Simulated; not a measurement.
# 1T-CdBr₂ monolayer compressed by 2 %: projected density of states

1T-CdBr₂ monolayer compressed by 2 %, a = 3.871 Å in the plane. Computed with PBEsol (a plane-wave cutoff of 420 eV and 12 × 12 × 1 k-points). The curves are smoothed (Gaussian, σ = 0.11 eV). Zero is the top of the valence band. Much of the empty weight without a curve is what the projection leaves unassigned; the run counts them as Cd 5p, though other empty shells have a part in them.

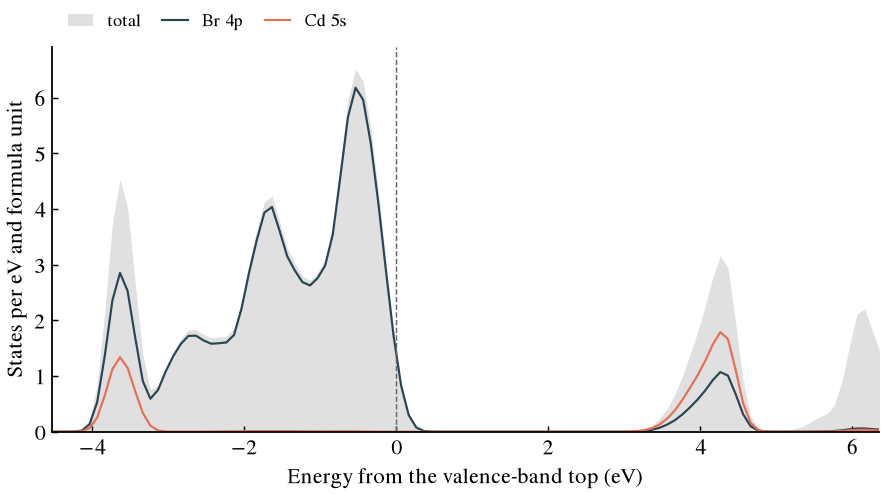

## Read from the plot

1. What are the highest filled states made of?
2. Where in the plot is the highest peak of filled states, and what makes it?
3. What are the lowest empty states made of?

## Answers

1. Nearly all Br 4p (95 %), counted over the uppermost 1 eV.
2. Near −0.5 eV; nearly all Br 4p (95 %).
3. A mix of Cd 5s (57 %) and Br 4p (33 %), counted over 1.5 eV from the edge.

PBEsol as a rule gives too small a gap.

The run (SCF, states at listed k-points and DOS, PBEsol, CdBr2, 3 atoms, k-mesh 12×12×1, cutoff 420 eV) took 3.8 s on 4 threads of Arm Neoverse V2, shared host.
